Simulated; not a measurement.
# YRh₃B: phonons at three volumes

YRh₃B, cubic, space group Pm3̄m (No. 221), with a = 4.149 Å. Phonons computed with PBEsol in the unnamed code at this volume V and at 0.97 and 1.03 V.

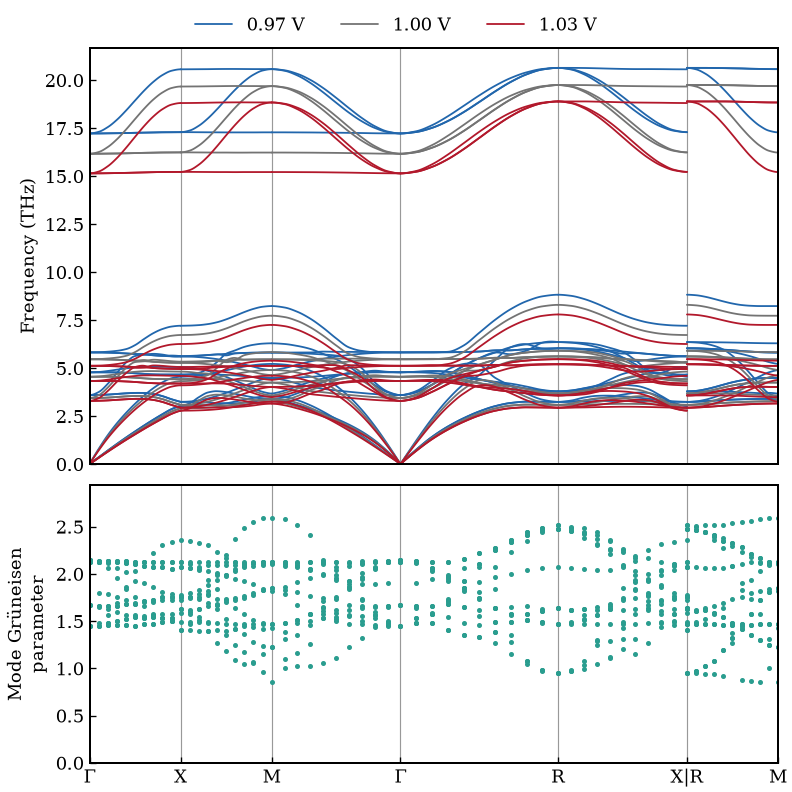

From 97 to 103 % of the volume the highest frequency goes from 20.63 THz to 18.89 THz. Every branch softens as the crystal expands. The lower panel gives the mode Grüneisen parameters, −d ln ω / d ln V, one dot for each branch and wavevector. Their median on this path is 1.73.

Measured cost of this study's runs, whether or not they are used above (unnamed code, PBEsol, YBRh3, 5 atoms, cutoff 420 eV), all on 4 threads of Arm Neoverse V1, shared host:

| run | k-mesh | q-mesh | runs | wall time |
| --- | --- | --- | --- | --- |
| SCF | 4×4×4 | – | 1 | 0.77 s |
| cell relaxation | 8×8×8 | – | 2 | 6 to 7.3 s each |
| DFPT phonons | 8×8×8 | – | 1 | 56 s |
| DFPT phonons | 8×8×8 | 4×4×4 | 3 | 23 to 24 min each |
| SCF | 8×8×8 | – | 2 | 1.7 to 2 s each |
